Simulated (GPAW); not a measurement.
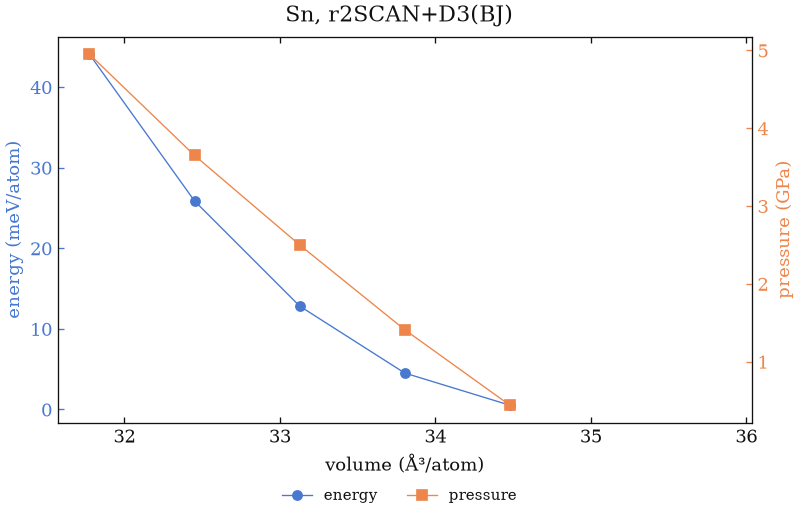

The figure shows the energy and pressure against volume for Sn, space group Fd-3m (No. 227).

Cell as given: a = 4.573 Å, b = 4.573 Å, c = 4.573 Å, α = 60.00°, β = 60.00°, γ = 60.00°; 2 atoms.

Method: PAW DFT in plane waves, on a grid or in atomic orbitals, no spin polarisation; energies at scaled volumes of the given cell, shape and fractions fixed, counted from the fit's minimum, third-order Birch-Murnaghan fit (GPAW 26.7.0). Level: r2SCAN with D3(BJ).

- k mesh: 6×6×6
- occupations: Fermi–Dirac
- smearing width: 0.05 eV
- potentials: GPAW PAW data sets (gpaw data 1.2.1)
- wave cutoff: 600 eV
- program settings: basis pw

The points at volume 35.16 Å³/atom and 35.83 Å³/atom are left out of the plot. What values does the calculation give there?

```csv
volume (Å³/atom),energy (meV/atom),pressure (GPa)
35.16,0.43,-0.42
35.83,3.75,-1.19
```

Note: the fit and the printed pressures don't fully agree, or the minimum lies near the end of the range.

Run time: the r2SCAN+D3(BJ) equation of state behind this (2 atoms in its input) needed 4.6 min on one thread of Intel Xeon Platinum 8488C (Sapphire Rapids). The host was shared with other jobs, which can slow a run.
